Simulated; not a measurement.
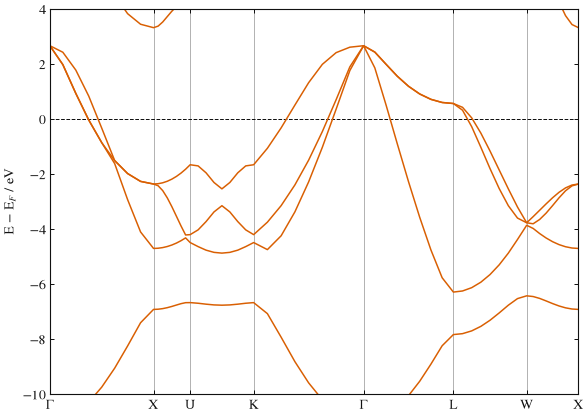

Band structure. Energies are counted from the Fermi level. The path runs straight from each named point to the next.

> Which Bravais lattice do the labels of the path belong to?

A face-centred cubic lattice: the path Γ–X–U–K–Γ–L–W–X runs through the special points of its Brillouin zone.

System: Be₂B, space group Fm-3m, 3 atoms in the cell.

```
Be B
1.0
     0.00000    2.33500    2.33500
     2.33500    0.00000    2.33500
     2.33500    2.33500    0.00000
Be B
2 1
Direct
  0.25000 0.25000 0.25000
  0.75000 0.75000 0.75000
  0.00000 0.00000 0.00000
```

Level of theory: DFT, PBE, all-electron LAPW, scalar-relativistic, no spin polarisation, 13×13×13 k mesh.

> Is there a gap at the Fermi level?

A metal: 3 bands cross the Fermi level along this path.

> On which lines of the path do bands cross the Fermi level?

Bands cross the Fermi level on Γ–X, K–Γ, Γ–L and L–W, and not on X–U, U–K and W–X.

> Which levels at L lie nearest to the Fermi level?

At L the nearest levels lie 6.29 eV below and 0.56 eV above the Fermi level.

The cell is at −9 GPa in this functional.

Time and hardware: the run behind this (3 atoms in its input) took 6.8 s (wall time) on one thread (processor not recorded). The program was a development build.
